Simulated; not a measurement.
# Run report: Cr$_{4}$N$_{4}$, geometry relaxation

System: Cr$_{4}$N$_{4}$, multiplicity 3.
Method: UKS PBE-D4/def2-SVP.

The geometry: PBE-D4/def2-SVP start. Figures and captions count atoms from 1; the log counts them from 0 in places.

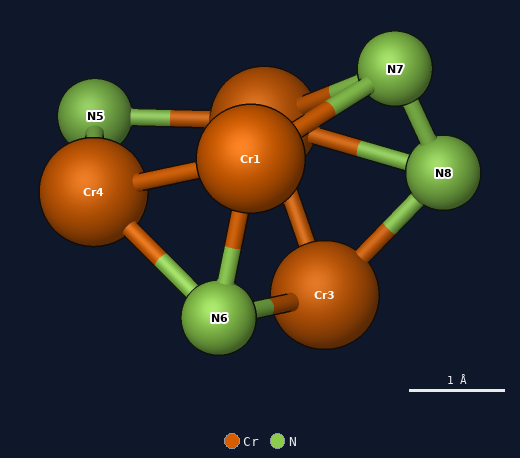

*The structure as given in the input (ball-and-stick view, seen at a tilt; atoms are numbered from 1 in the order of the input). Sticks mark near contacts.*

Bond lengths as drawn: Cr–Cr 2.00 to 2.02 Å, Cr–N 1.69 to 2.13 Å and N–N 1.28 Å.

Input file:
```yaml
crystal:
  periodic: [false, false, false]
  atoms:
    - {symbol: Cr, position_ang: [0.102292, 1.043342, 0.901605]}
    - {symbol: Cr, position_ang: [-0.328799, -0.152688, -1.096519]}
    - {symbol: Cr, position_ang: [0.881072, -1.164205, 0.135780]}
    - {symbol: Cr, position_ang: [-1.568451, -0.095152, 0.837597]}
    - {symbol: N, position_ang: [-2.067949, -0.452937, -0.733709]}
    - {symbol: N, position_ang: [0.174829, -0.525479, 1.692849]}
    - {symbol: N, position_ang: [1.049681, 1.197210, -0.958163]}
    - {symbol: N, position_ang: [1.757336, 0.149908, -0.779440]}
basis:
  gaussian: {orbitals: def2-SVP}
magnetization: {spin_polarized: true, initial_magnetization: 2}
hamiltonian: {xc: pbe, dispersion: d4}
scf: {lower_state_search: "off"}
output: {orbitals: {seedname: orbitals}}
relax: {f_tol: 0.03, max_steps: 70}
```

Machine: 4 threads of Arm Neoverse V1, 23 GiB of memory available, shared host.

Launch command:
```bash
dft run in.yaml --threads 4 --pin off --events-out ev --progress --plain --max-ram 6963MiB
```

The program's output:
```
Functional definition: PBE
  name "PBE"
  cite "Perdew, Burke & Ernzerhof, Phys. Rev. Lett. 77, 3865 (1996) doi:10.1103/PhysRevLett.77.3865"
  parent pbe
  parameter kappa = 0.804
  parameter beta = 0.06672455060314922
  exchange = pbe_x(kappa = kappa, mu = beta*pi^2/3)
  correlation = pbe_c(beta = beta)
these checks for a lower state are left out or cut short: stability, starts, cluster_reference, orbital_swaps, neighbouring_geometries, increment
2276 factors; their error is unknown
mean field evaluation 1: about -119563.1246 eV, gradient 9.0e1 eV
mean field evaluation 2: about -118645.5097 eV, gradient 3.7e2 eV
mean field evaluation 4: about -119517.9757 eV, gradient 1.5e2 eV
mean field evaluation 8: about -119595.8884 eV, gradient 2.6e0 eV
mean field evaluation 16: about -119595.9938 eV, gradient 1.4e-4 eV
mean field -119595.99380261 eV, -4395.0717071698 hartree, gradient 1.6e-6 eV, S^2 2.671713; 0 other end points of the search recorded, 0 dependent functions left out
the calculation of the forces begins
reference -119595.99386395 eV, -4395.0717094241 hartree; 63, 61 occupied and 117, 119 virtual orbitals, 2276 factors
relax step   1: F+E_penalty+E_count = -119596.60333955 eV  Δ(F+E_penalty+E_count) = +0.000e0 eV  max|allowed force component| = 1.594e0 eV/Å  Δτ_max = 0.0000 Å  (103 SCF iters, accepted)
these checks for a lower state are left out or cut short: stability, starts, cluster_reference, orbital_swaps, neighbouring_geometries, increment
2276 factors; their error is unknown
mean field -119596.19462187 eV, -4395.0790871415 hartree, gradient 2.2e-6 eV, S^2 2.892439; 0 other end points of the search recorded, 0 dependent functions left out
the calculation of the forces begins
reference -119596.19468322 eV, -4395.0790893959 hartree; 63, 61 occupied and 117, 119 virtual orbitals, 2276 factors
relax step   2: F+E_penalty+E_count = -119596.80455221 eV  Δ(F+E_penalty+E_count) = -2.012e-1 eV  max|allowed force component| = 1.050e0 eV/Å  Δτ_max = 0.1144 Å  (56 SCF iters, accepted)
these checks for a lower state are left out or cut short: stability, starts, cluster_reference, orbital_swaps, neighbouring_geometries, increment
2276 factors; their error is unknown
mean field evaluation 32: about -119596.3200 eV, gradient 3.3e-1 eV
mean field -119596.32118871 eV, -4395.0837383872 hartree, gradient 1.9e-6 eV, S^2 3.321916; 0 other end points of the search recorded, 0 dependent functions left out
the calculation of the forces begins
reference -119596.32124959 eV, -4395.0837406244 hartree; 63, 61 occupied and 117, 119 virtual orbitals, 2276 factors
relax step   3: F+E_penalty+E_count = -119596.93309242 eV  Δ(F+E_penalty+E_count) = -1.285e-1 eV  max|allowed force component| = 6.226e-1 eV/Å  Δτ_max = 0.1011 Å  (66 SCF iters, accepted)
these checks for a lower state are left out or cut short: stability, starts, cluster_reference, orbital_swaps, neighbouring_geometries, increment
2276 factors; their error is unknown
mean field -119596.43779331 eV, -4395.0880235272 hartree, gradient 2.8e-6 eV, S^2 3.996362; 0 other end points of the search recorded, 0 dependent functions left out
the calculation of the forces begins
reference -119596.43785378 eV, -4395.0880257492 hartree; 63, 61 occupied and 117, 119 virtual orbitals, 2276 factors
relax step   4: F+E_penalty+E_count = -119597.05329028 eV  Δ(F+E_penalty+E_count) = -1.202e-1 eV  max|allowed force component| = 4.390e-1 eV/Å  Δτ_max = 0.0964 Å  (79 SCF iters, accepted)
these checks for a lower state are left out or cut short: stability, starts, cluster_reference, orbital_swaps, neighbouring_geometries, increment
2276 factors; their error is unknown
mean field evaluation 64: about -119596.4638 eV, gradient 1.6e-6 eV
mean field -119596.46378328 eV, -4395.0889786409 hartree, gradient 1.6e-6 eV, S^2 4.846549; 0 other end points of the search recorded, 0 dependent functions left out
the calculation of the forces begins
reference -119596.46384354 eV, -4395.0889808552 hartree; 63, 61 occupied and 117, 119 virtual orbitals, 2276 factors
relax step   5: F+E_penalty+E_count = -119597.08401159 eV  Δ(F+E_penalty+E_count) = -3.072e-2 eV  max|allowed force component| = 9.009e-1 eV/Å  Δτ_max = 0.1974 Å  (77 SCF iters, accepted)
these checks for a lower state are left out or cut short: stability, starts, cluster_reference, orbital_swaps, neighbouring_geometries, increment
2276 factors; their error is unknown
mean field -119596.53284452 eV, -4395.0915165945 hartree, gradient 3.2e-6 eV, S^2 4.553791; 0 other end points of the search recorded, 0 dependent functions left out
the calculation of the forces begins
reference -119596.53290513 eV, -4395.0915188219 hartree; 63, 61 occupied and 117, 119 virtual orbitals, 2276 factors
relax step   6: F+E_penalty+E_count = -119597.15116858 eV  Δ(F+E_penalty+E_count) = -6.716e-2 eV  max|allowed force component| = 3.287e-1 eV/Å  Δτ_max = 0.0821 Å  (58 SCF iters, accepted)
these checks for a lower state are left out or cut short: stability, starts, cluster_reference, orbital_swaps, neighbouring_geometries, increment
2276 factors; their error is unknown
mean field -119596.53913282 eV, -4395.0917476853 hartree, gradient 2.8e-6 eV, S^2 4.816416; 0 other end points of the search recorded, 0 dependent functions left out
the calculation of the forces begins
reference -119596.53919400 eV, -4395.0917499338 hartree; 63, 61 occupied and 117, 119 virtual orbitals, 2276 factors
relax step   7: F+E_penalty+E_count = -119597.16067746 eV  Δ(F+E_penalty+E_count) = -9.509e-3 eV  max|allowed force component| = 5.988e-1 eV/Å  Δτ_max = 0.2000 Å  (63 SCF iters, accepted)
these checks for a lower state are left out or cut short: stability, starts, cluster_reference, orbital_swaps, neighbouring_geometries, increment
2276 factors; their error is unknown
mean field -119596.58238800 eV, -4395.0933372838 hartree, gradient 2.3e-6 eV, S^2 4.795164; 0 other end points of the search recorded, 0 dependent functions left out
the calculation of the forces begins
reference -119596.58244908 eV, -4395.0933395287 hartree; 63, 61 occupied and 117, 119 virtual orbitals, 2276 factors
relax step   8: F+E_penalty+E_count = -119597.20231691 eV  Δ(F+E_penalty+E_count) = -4.164e-2 eV  max|allowed force component| = 1.425e-1 eV/Å  Δτ_max = 0.0732 Å  (57 SCF iters, accepted)
these checks for a lower state are left out or cut short: stability, starts, cluster_reference, orbital_swaps, neighbouring_geometries, increment
2276 factors; their error is unknown
mean field evaluation 96: about -119596.6555 eV, gradient 1.6e0 eV
mean field -119596.58518027 eV, -4395.0934398978 hartree, gradient 2.9e-6 eV, S^2 4.761037; 0 other end points of the search recorded, 0 dependent functions left out
the calculation of the forces begins
reference -119596.58524139 eV, -4395.0934421439 hartree; 63, 61 occupied and 117, 119 virtual orbitals, 2276 factors
relax step   9: F+E_penalty+E_count = -119597.20597378 eV  Δ(F+E_penalty+E_count) = -3.657e-3 eV  max|allowed force component| = 9.944e-2 eV/Å  Δτ_max = 0.0159 Å  (50 SCF iters, accepted)
these checks for a lower state are left out or cut short: stability, starts, cluster_reference, orbital_swaps, neighbouring_geometries, increment
2276 factors; their error is unknown
mean field -119596.58666314 eV, -4395.0934943925 hartree, gradient 2.4e-6 eV, S^2 4.793346; 0 other end points of the search recorded, 0 dependent functions left out
the calculation of the forces begins
reference -119596.58672424 eV, -4395.0934966376 hartree; 63, 61 occupied and 117, 119 virtual orbitals, 2276 factors
relax step  10: F+E_penalty+E_count = -119597.20773051 eV  Δ(F+E_penalty+E_count) = -1.757e-3 eV  max|allowed force component| = 4.788e-2 eV/Å  Δτ_max = 0.0135 Å  (51 SCF iters, accepted)
these checks for a lower state are left out or cut short: stability, starts, cluster_reference, orbital_swaps, neighbouring_geometries, increment
2276 factors; their error is unknown
mean field -119596.58694704 eV, -4395.0935048254 hartree, gradient 1.5e-6 eV, S^2 4.799567; 0 other end points of the search recorded, 0 dependent functions left out
the calculation of the forces begins
reference -119596.58700810 eV, -4395.0935070696 hartree; 63, 61 occupied and 117, 119 virtual orbitals, 2276 factors
relax step  11: F+E_penalty+E_count = -119597.20821135 eV  Δ(F+E_penalty+E_count) = -4.808e-4 eV  max|allowed force component| = 2.614e-2 eV/Å  Δτ_max = 0.0065 Å  (50 SCF iters, accepted)
```

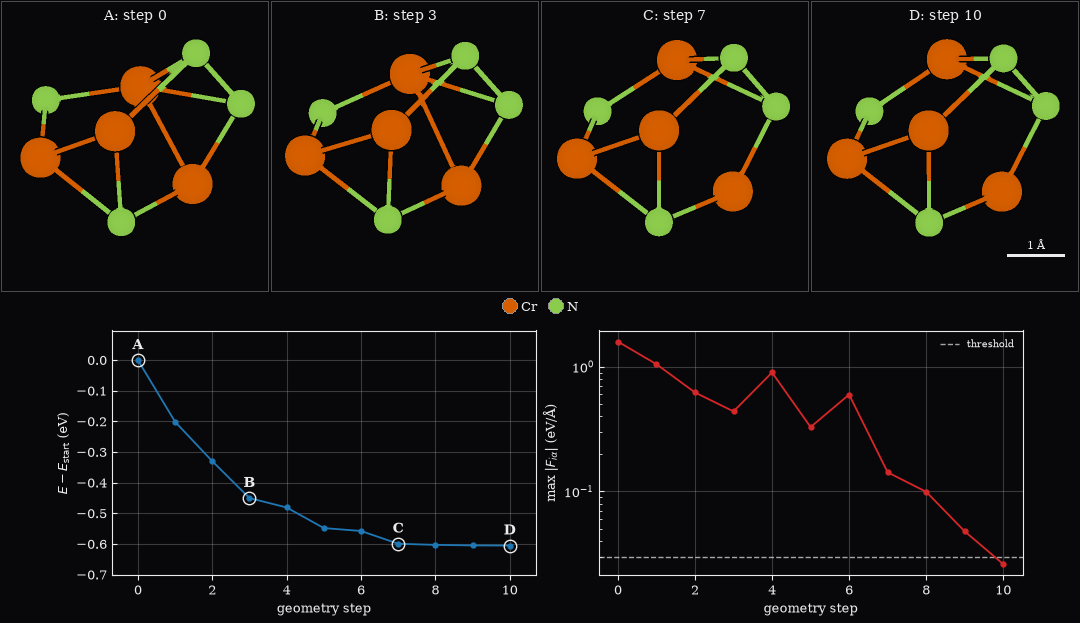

*Frames of the relaxation (ball-and-stick view, seen at a tilt) above the curves, on which the letters mark them (the first geometry is step 0 here and step 1 in the log).*

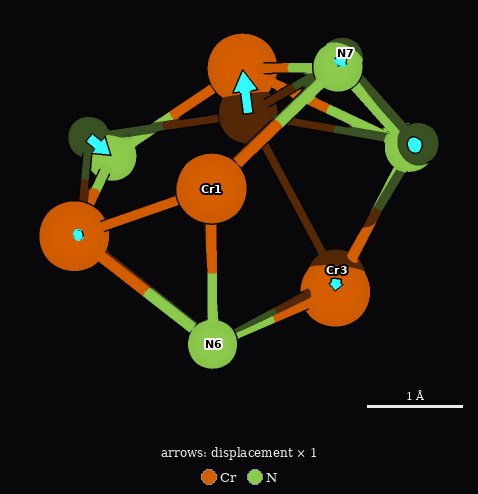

*Start (faint) and end (solid) with the displacements as teal arrows, at true length (ball-and-stick view, seen at a tilt). The two geometries are laid on each other by the best rigid fit.*

Over 10 geometry steps the energy falls by 0.605 eV. Largest force component: 1.6 eV/Å at the start, 0.026 eV/Å at the end. The atom that moves furthest after the best rigid fit is Cr2 (0.48 Å). Largest moves by element: Cr 0.48 Å, N 0.31 Å. Among the contacts that change: Cr2–Cr3 2.001 → 2.580 Å, Cr1–N7 2.093 → 1.940 Å, Cr1–Cr4 2.023 → 2.098 Å, Cr2–N8 2.132 → 2.181 Å. Among the angles that change: N5–Cr2–N8 159.8° → 125.7°, Cr2–N8–Cr3 60.2° → 80.2°, Cr2–N5–Cr4 82.3° → 99.1°. (Atoms are counted from 1 in the order of the input.)

```
Total energy: -119597.20827241 eV, -4395.1163381119 hartree
Atom 0 at     0.171412     1.070376     0.888954 Å, force    -0.002170    -0.002454    -0.005434 eV/Å
Atom 1 at    -0.454256     0.139026    -1.458804 Å, force     0.006350     0.010079    -0.000200 eV/Å
Atom 2 at     0.896574    -1.227775     0.262816 Å, force    -0.005517    -0.003116    -0.008266 eV/Å
Atom 3 at    -1.602763    -0.048623     0.900907 Å, force     0.003872    -0.012250    -0.021845 eV/Å
Atom 4 at    -1.823265    -0.641399    -0.672208 Å, force    -0.006518    -0.000202     0.021912 eV/Å
Atom 5 at     0.145368    -0.503859     1.727002 Å, force    -0.006977     0.019686     0.013152 eV/Å
Atom 6 at     1.042263     1.190215    -0.840017 Å, force    -0.009109    -0.011071     0.026139 eV/Å
Atom 7 at     1.624677     0.022038    -0.808651 Å, force     0.020069    -0.000672    -0.025459 eV/Å
Dipole moment:    -0.106899    -0.055533     0.078330 e Å
Checks for a lower state left out: stability, starts, cluster_reference, orbital_swaps, neighbouring_geometries, increment
```

Trajectory as extended XYZ (Å, eV, eV/Å), 11 frames, from step=1 to step=11:
```
8
Properties=species:S:1:pos:R:3:forces:R:3 step=1 energy=-119596.60334
Cr    0.1023    1.0433    0.9016    1.0975   0.9864   0.1661
Cr   -0.3288   -0.1527   -1.0965   -0.5683   0.5805  -1.5936
Cr    0.8811   -1.1642    0.1358    0.2380  -0.6325   0.4760
Cr   -1.5685   -0.0952    0.8376   -1.4139  -0.0796   0.9443
N    -2.0679   -0.4529   -0.7337    0.4478  -0.5902  -0.1415
N     0.1748   -0.5255    1.6928    0.0577  -0.3081  -0.0950
N     1.0497    1.1972   -0.9582   -0.1223  -0.0401   0.0590
N     1.7573    0.1499   -0.7794    0.2635   0.0836   0.1847
8
Properties=species:S:1:pos:R:3:forces:R:3 step=2 energy=-119596.80455
Cr    0.1546    1.0615    0.9166    0.6101   0.4496  -0.2385
Cr   -0.3425   -0.1064   -1.1291   -0.5377   0.0717  -1.0501
Cr    0.8530   -1.1746    0.1157    0.1936  -0.3324   0.4594
Cr   -1.5979   -0.0417    0.8488   -0.6767  -0.2265   0.2796
N    -2.0393   -0.5609   -0.7090    0.5993   0.0392   0.3336
N     0.1483   -0.5351    1.6724   -0.1457  -0.1732  -0.1575
N     1.0662    1.2084   -0.9477   -0.0474   0.1861   0.3378
N     1.7578    0.1488   -0.7677    0.0046  -0.0145   0.0357
8
Properties=species:S:1:pos:R:3:forces:R:3 step=3 energy=-119596.93309
Cr    0.2051    1.0717    0.9114    0.0513   0.0761  -0.4062
Cr   -0.3565   -0.0696   -1.1918   -0.4778  -0.0389  -0.5908
Cr    0.8391   -1.1879    0.1158    0.2595  -0.2316   0.3224
Cr   -1.6255   -0.0009    0.8689    0.0016  -0.3103  -0.3262
N    -1.9909   -0.6408   -0.6706    0.5111   0.4524   0.6226
N     0.1080   -0.5433    1.6525   -0.1436   0.0071  -0.1219
N     1.0763    1.2270   -0.9175   -0.1188   0.2183   0.4598
N     1.7444    0.1439   -0.7688   -0.0832  -0.1731   0.0403
8
Properties=species:S:1:pos:R:3:forces:R:3 step=4 energy=-119597.05329
Cr    0.2267    1.0822    0.8821   -0.2065  -0.2831  -0.1219
Cr   -0.3768   -0.0384   -1.2807   -0.4332   0.1150  -0.3668
Cr    0.8482   -1.2162    0.1355    0.2974   0.0238   0.2408
Cr   -1.6314    0.0113    0.8890    0.0663  -0.1672  -0.4077
N    -1.9457   -0.6689   -0.6329    0.4390   0.4055   0.4190
N     0.0865   -0.5403    1.6373    0.0388   0.1316   0.0026
N     1.0728    1.2397   -0.8664   -0.1232   0.1012   0.2208
N     1.7196    0.1305   -0.7640   -0.0786  -0.3267   0.0133
8
Properties=species:S:1:pos:R:3:forces:R:3 step=5 energy=-119597.08401
Cr    0.2347    1.0720    0.8483   -0.6360   0.0602   0.7567
Cr   -0.4300    0.0500   -1.4491   -0.2817   0.0782   0.7580
Cr    0.8901   -1.2447    0.2082    0.0737   0.2085  -0.0478
Cr   -1.6327    0.0135    0.9091    0.1827  -0.0873  -0.3327
N    -1.8632   -0.6879   -0.5969    0.4466   0.3818  -0.3442
N     0.0763   -0.5278    1.6562    0.2100  -0.0762   0.0601
N     1.0610    1.2421   -0.7918    0.1063  -0.4470  -0.9009
N     1.6638    0.0829   -0.7839   -0.1017  -0.1182   0.0508
8
Properties=species:S:1:pos:R:3:forces:R:3 step=6 energy=-119597.15117
Cr    0.2140    1.0770    0.8633   -0.3287  -0.1197   0.3189
Cr   -0.4144    0.0231   -1.3731   -0.1956   0.1477  -0.0624
Cr    0.8968   -1.2306    0.1984    0.1272   0.1286   0.0924
Cr   -1.6256   -0.0123    0.8945    0.0138   0.0783  -0.1332
N    -1.9115   -0.6485   -0.6330    0.2848   0.1346   0.0063
N     0.0972   -0.5261    1.6620    0.1708  -0.0337  -0.0097
N     1.0593    1.2284   -0.8266   -0.0083  -0.1902  -0.2567
N     1.6842    0.0890   -0.7854   -0.0640  -0.1455   0.0443
8
Properties=species:S:1:pos:R:3:forces:R:3 step=7 energy=-119597.16068
Cr    0.1544    1.0655    0.8699    0.2016   0.1713  -0.0453
Cr   -0.4889    0.1850   -1.4640    0.1826  -0.2060   0.0235
Cr    0.8908   -1.2370    0.2381   -0.2544  -0.2032   0.4126
Cr   -1.6095   -0.0523    0.8966    0.1243  -0.1162   0.3504
N    -1.8202   -0.6689   -0.6533    0.0265   0.1185  -0.3283
N     0.1673   -0.4828    1.7126   -0.3019  -0.1952   0.1911
N     1.0681    1.1766   -0.8502   -0.1958   0.2327  -0.0053
N     1.6379    0.0140   -0.7497    0.2171   0.1979  -0.5988
8
Properties=species:S:1:pos:R:3:forces:R:3 step=8 energy=-119597.20232
Cr    0.1779    1.0684    0.8857   -0.0316  -0.0399  -0.1107
Cr   -0.4548    0.1208   -1.4553   -0.0109   0.0014   0.1290
Cr    0.9088   -1.2320    0.2517   -0.0790   0.0650   0.1192
Cr   -1.6047   -0.0494    0.8992   -0.0118   0.0459   0.0656
N    -1.8544   -0.6339   -0.6621    0.1425   0.0416  -0.1205
N     0.1376   -0.5067    1.7168    0.0592  -0.0687  -0.0329
N     1.0479    1.1945   -0.8510   -0.1089   0.0048   0.0619
N     1.6417    0.0383   -0.7850    0.0405  -0.0501  -0.1115
8
Properties=species:S:1:pos:R:3:forces:R:3 step=9 energy=-119597.20597
Cr    0.1705    1.0635    0.8768   -0.0029   0.0858   0.0994
Cr   -0.4504    0.1296   -1.4509   -0.0405  -0.0181  -0.0318
Cr    0.9029   -1.2301    0.2600    0.0051   0.0225  -0.0132
Cr   -1.6029   -0.0511    0.9028   -0.0457   0.0504   0.0072
N    -1.8390   -0.6318   -0.6655    0.0230  -0.0358  -0.0544
N     0.1398   -0.5072    1.7214    0.0490  -0.0389   0.0076
N     1.0456    1.1944   -0.8475   -0.0324   0.0070   0.0124
N     1.6337    0.0326   -0.7971    0.0444  -0.0729  -0.0272
8
Properties=species:S:1:pos:R:3:forces:R:3 step=10 energy=-119597.20773
Cr    0.1727    1.0681    0.8859   -0.0151  -0.0083   0.0194
Cr   -0.4535    0.1361   -1.4566   -0.0027  -0.0032  -0.0224
Cr    0.9007   -1.2292    0.2636   -0.0087   0.0219  -0.0132
Cr   -1.6034   -0.0480    0.9006    0.0105   0.0041   0.0116
N    -1.8280   -0.6378   -0.6707   -0.0101  -0.0142  -0.0026
N     0.1432   -0.5071    1.7260    0.0048   0.0331  -0.0167
N     1.0417    1.1917   -0.8447   -0.0124   0.0096   0.0479
N     1.6267    0.0263   -0.8042    0.0337  -0.0430  -0.0240
8
Properties=species:S:1:pos:R:3:forces:R:3 step=11 energy=-119597.20821
Cr    0.1714    1.0704    0.8890   -0.0022  -0.0025  -0.0054
Cr   -0.4543    0.1390   -1.4588    0.0063   0.0101  -0.0002
Cr    0.8966   -1.2278    0.2628   -0.0055  -0.0031  -0.0083
Cr   -1.6028   -0.0486    0.9009    0.0039  -0.0123  -0.0218
N    -1.8233   -0.6414   -0.6722   -0.0065  -0.0002   0.0219
N     0.1454   -0.5039    1.7270   -0.0070   0.0197   0.0132
N     1.0423    1.1902   -0.8400   -0.0091  -0.0111   0.0261
N     1.6247    0.0220   -0.8087    0.0201  -0.0007  -0.0255
```

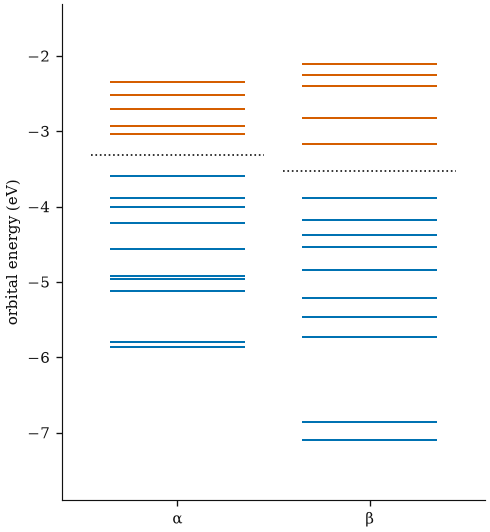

*Orbital energies near the frontier for α and β spins; the dotted line parts filled from empty levels, and levels within 0.02 eV of each other stand side by side.*

α: highest filled −3.60 eV, lowest empty −3.04 eV, 0.56 eV apart; β: highest filled −3.88 eV, lowest empty −3.18 eV, 0.70 eV apart.

Results in brief:

- outcome: converged
- total energy: −119597.2083 eV
- mean-field energy: −119596.5870 eV
- dispersion energy: −0.6213 eV
- ⟨S²⟩: 4.800
- HOMO (either spin): −3.60 eV
- LUMO (either spin): −3.18 eV
- largest force (length of the vector) at the end: 0.032 eV/Å
- dipole moment: 0.69 D
- wall time: 2.1 min (CPU time 8.1 min)
- peak memory: 0.58 GiB

⟨S²⟩ is 4.80 against 2.00 for a pure state: the solution is spin-contaminated.
